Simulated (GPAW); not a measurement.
# How BP absorbs light

BP (space group F4̄3m, No. 216); a = 4.538 Å. The run used LDA in GPAW, with local fields in the random-phase approximation (RPA), on a mesh of 18 × 18 × 18 k-points, with Lorentzian lines of 0.20 eV full width, widened afterwards by a Gaussian of 0.40 eV to dampen the ripples of the k-mesh. The curve follows from the dielectric function.

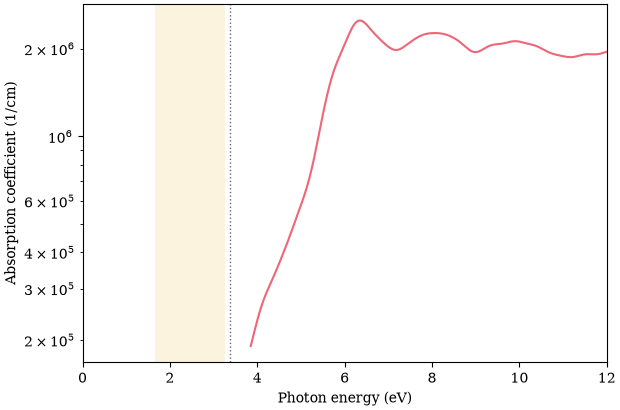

The dotted line marks the smallest vertical gap on the mesh, 3.38 eV. The absorption curve is drawn from 3.8 eV on, since nearer the gap the width of the lines shapes it. At 4.5 eV the coefficient is 370000 per cm, so the intensity falls to 1/e within 27.3 nm. Visible light is shaded.

Weak waves in the curves can still stem from the k-mesh. The attraction between electron and hole is left out; it would move strength to lower energies. The smallest gap of all, 1.20 eV on the mesh, is indirect; the weak absorption that sets in there needs phonons and is missing here. LDA as a rule gives too small gaps, so direct absorption probably starts at a higher energy in the real crystal.

Values given without a source come from calculations.

Measured cost of this study's runs, whether or not they are used above (GPAW, LDA, BP, 2 atoms, cutoff 450 eV), all on 1 thread of Intel Xeon 6975P-C (Granite Rapids), shared host:

| run | k-mesh | local-field cutoff | wall time |
| --- | --- | --- | --- |
| SCF | 8×8×8 | – | 1.9 s |
| states at fixed density | 18×18×18 | – | 17 s |
| dielectric function | 18×18×18 | 120 eV | 4.3 s |

Each time is that of one step. Some steps read the files of earlier runs, which need not all be listed here.
